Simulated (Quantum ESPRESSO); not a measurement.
# Infrared spectrum of KF from first principles

Carobbiite (KF, space group Fm3̄m, No. 225); a = 5.158 Å. The modes were computed with LDA in Quantum ESPRESSO (a plane-wave cutoff of 1143 eV and 8 × 8 × 8 k-points), at the computed lattice constants. Each line is drawn with a width of 8 cm⁻¹, chosen for the plot; the lines are those of transverse modes, and the longitudinal ones of polar modes lie higher.

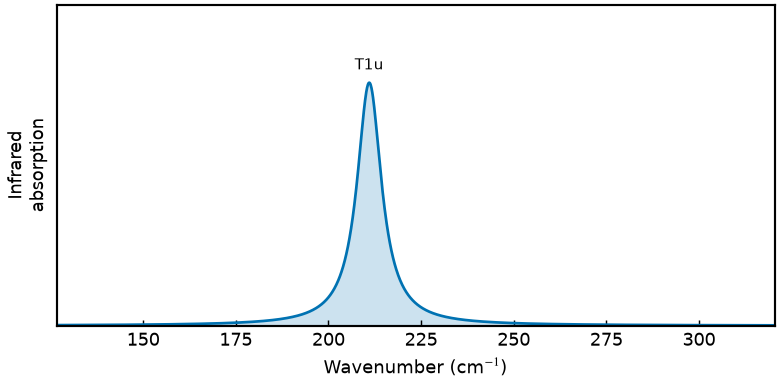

With two atoms in the primitive cell there are 3 optical modes. The two transverse ones lie at 211.0 cm⁻¹; the longitudinal one is lifted by its electric field.

Measured cost of this study's runs, whether or not they are used above (LDA, KF, 2 atoms, k-mesh 8×8×8, cutoff 84 Ry), on shared hosts:

| program | run | hardware | wall time |
| --- | --- | --- | --- |
| Quantum ESPRESSO's pw.x | SCF | 2 MPI ranks of Intel Xeon Platinum 8375C at 2.90GHz (Ice Lake) | 10 s |
| Quantum ESPRESSO's ph.x | phonons by linear response | 2 MPI ranks of Intel Xeon Platinum 8375C at 2.90GHz (Ice Lake) | 7.8 min |
| Quantum ESPRESSO's dynmat.x | zone-centre modes, IR and Raman | 1 thread of Intel Xeon Platinum 8375C at 2.90GHz (Ice Lake) | 0.6 s |

Each time is that of one step. Some steps read the files of earlier runs, which need not all be listed here.

[This study's Quantum ESPRESSO runs used a patched development version (8.0dev).]
